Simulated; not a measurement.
# Lattice thermal conductivity of CdS from first principles

Greenockite (CdS, space group P6₃mc, No. 186), with a = 4.165 Å and c = 6.768 Å. r²SCAN force constants from the program, at the computed lattice constants; third-order terms from a 3 × 3 × 2 supercell, between atoms up to 4.4 Å apart, 13 × 13 × 7 phonon wavevectors.

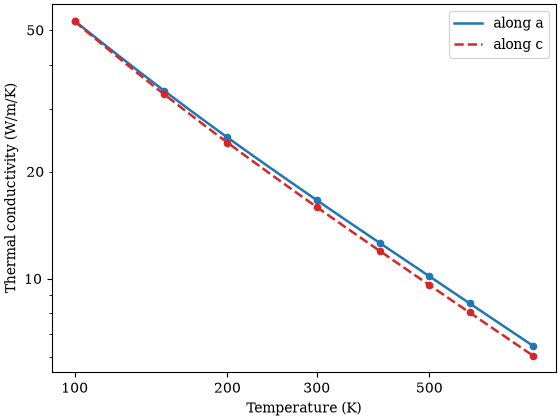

At 300 K the lattice conducts 17 W/m/K along a and 16 W/m/K along c. From 300 K up the conductivity along a falls as T to the power −0.96, close to the 1/T that scattering between three phonons gives. Three-phonon scattering and scattering by natural isotopes are included, solved beyond the relaxation-time approximation. Four-phonon processes, which would lower the values, aren't included, nor are surfaces and defects, which limit real samples at low temperature.

Run time: 23 min on 1 × NVIDIA GB200 (shared by up to 2 runs) with 18 threads of Arm Neoverse V2, shared host (finite-displacement phonons and thermal conductivity, r2SCAN, CdS, 4 atoms in the unit cell, k-mesh 9×9×4, cutoff 500 eV, supercell 3×3×2, third-order supercell 3×3×2, dense mesh 13×13×7).
